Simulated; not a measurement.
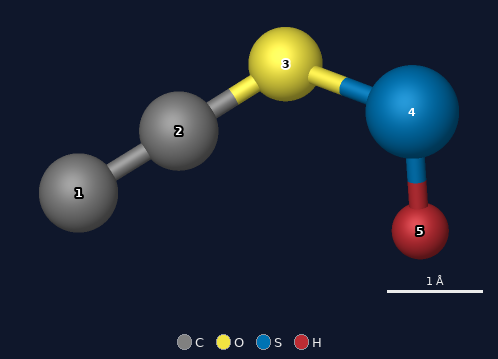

Fig. 1: The structure (ball-and-stick view, seen on its broad side; atoms are numbered from 1 in the order of the input). Bond lengths as drawn: C–C 1.24 Å, C–O 1.34 Å, H–S 1.35 Å and O–S 1.69 Å.

Single-point calculation, with input and output: C2HOS (charge −1)

- system: C2HOS, charge −1
- method: RKS B3LYP-D4/def2-TZVPPD

The geometry comes from this level: PBE0-D4/def2-TZVPD.

What the program printed:
```
Functional definition: B3LYP
  name "B3LYP"
  cite "Stephens, Devlin, Chabalowski & Frisch, J. Phys. Chem. 98, 11623 (1994) doi:10.1021/j100096a001"
  cite "Becke, Phys. Rev. A 38, 3098 (1988) doi:10.1103/PhysRevA.38.3098"
  cite "Lee, Yang & Parr, Phys. Rev. B 37, 785 (1988) doi:10.1103/PhysRevB.37.785"
  cite "Vosko, Wilk & Nusair, Can. J. Phys. 58, 1200 (1980) doi:10.1139/p80-159"
  parameter a0 = 0.2
  parameter ax = 0.72
  parameter ac = 0.81
  exchange = (1 - a0 - ax)*slater_x + ax*b88_x + a0*exact_x
  correlation = (1 - ac)*vwn_rpa_c + ac*lyp_c
935 factors; their error is unknown
mean field evaluation 1: about -14960.4438 eV, gradient 6.7e1 eV
mean field evaluation 2: about -14847.2816 eV, gradient 1.7e2 eV
mean field evaluation 4: about -14969.8270 eV, gradient 2.7e1 eV
mean field evaluation 8: about -14971.4631 eV, gradient 1.3e-1 eV
mean field evaluation 16: about -14971.4936 eV, gradient 1.2e-4 eV
mean field -14971.49361226 eV, -550.1922422076 hartree, gradient 7.3e-5 eV, S^2 0.000000; 0 other end points of the search recorded, 0 dependent functions left out
reference -14971.49385462 eV, -550.1922511143 hartree; 19, 19 occupied and 163, 163 virtual orbitals, 935 factors
Total energy: -14971.68506372 eV, -550.1992779190 hartree
```

This output came from the following input.

Input:
```yaml
crystal:
  periodic: [false, false, false]
  atoms:
    - {symbol: C, position_ang: [0.744905, 0.559582, 0.671471]}
    - {symbol: C, position_ang: [0.016010, -0.149006, -0.043507]}
    - {symbol: O, position_ang: [-0.720644, -0.898426, -0.868342]}
    - {symbol: S, position_ang: [-2.400308, -0.727113, -0.736292]}
    - {symbol: H, position_ang: [-2.456206, 0.592028, -1.025744]}
basis:
  gaussian: {orbitals: "def2-TZVPPD.json"}
total_charge: -1
hamiltonian: {xc: {name: B3LYP}, dispersion: d4}
```

Command:
```bash
dft run in.yaml --threads 2 --pin off --events-out ev --progress --plain --max-ram 4352MiB
```

Key numbers:

```json
{"quantity": "outcome", "value": "converged"}
{"quantity": "total energy", "value": "−14971.6851 eV"}
{"quantity": "mean-field energy", "value": "−14971.4939 eV"}
{"quantity": "dispersion energy", "value": "−0.1912 eV"}
{"quantity": "SCF solution under orbital rotations", "value": "stable"}
{"quantity": "hardware", "value": "2 threads of Arm Neoverse V1, 23 GiB of memory available, shared host"}
{"quantity": "wall time", "value": "3.2 s (CPU time 6 s)"}
{"quantity": "peak memory", "value": "0.36 GiB"}
```
